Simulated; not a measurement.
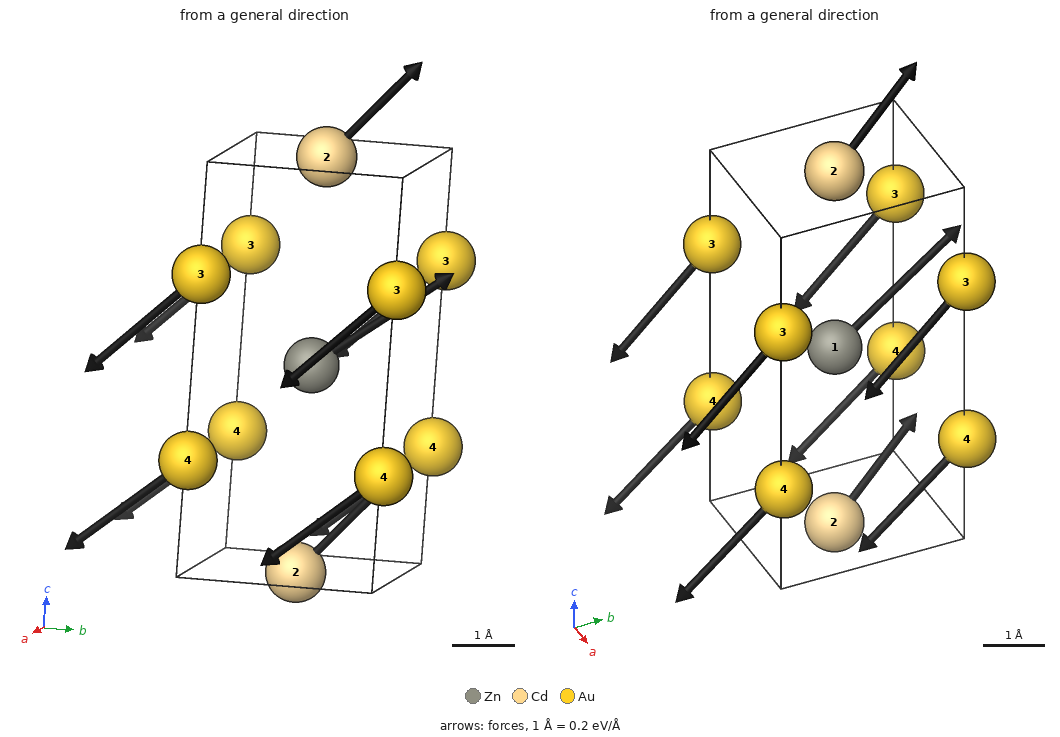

View from two general directions, drawn as a spheres-only model. The simulation cell is outlined; an atom on or near a face, edge or corner is repeated at each equivalent position. The arrows are the computed forces on the atoms.

System: ZnCdAu2. Calculation details: unnamed code, DFT PBE, scalar-relativistic, plane waves, PAW; wavefunction cutoff 420 eV, k-grid 12×12×6, Gaussian smearing of 0.1 eV, no spin polarisation.

### Is this an equilibrium geometry?

No. The atoms still feel forces of up to about 0.5 eV/Å, far above a usual threshold of 0.01 to 0.03 eV/Å.

### What is the average force on each element?

Mean magnitudes: about Zn 0.5 eV/Å, Cd 0.37 eV/Å, Au 0.43 eV/Å.

The model was built from a structure listed in the Materials Project. The cell was then strained or its atoms displaced on purpose. The program was used for an electronic-structure calculation on it.

The PBE single point behind this (4 atoms in its input) needed 56 s of wall time on one thread (processor not recorded). The program was a development build.
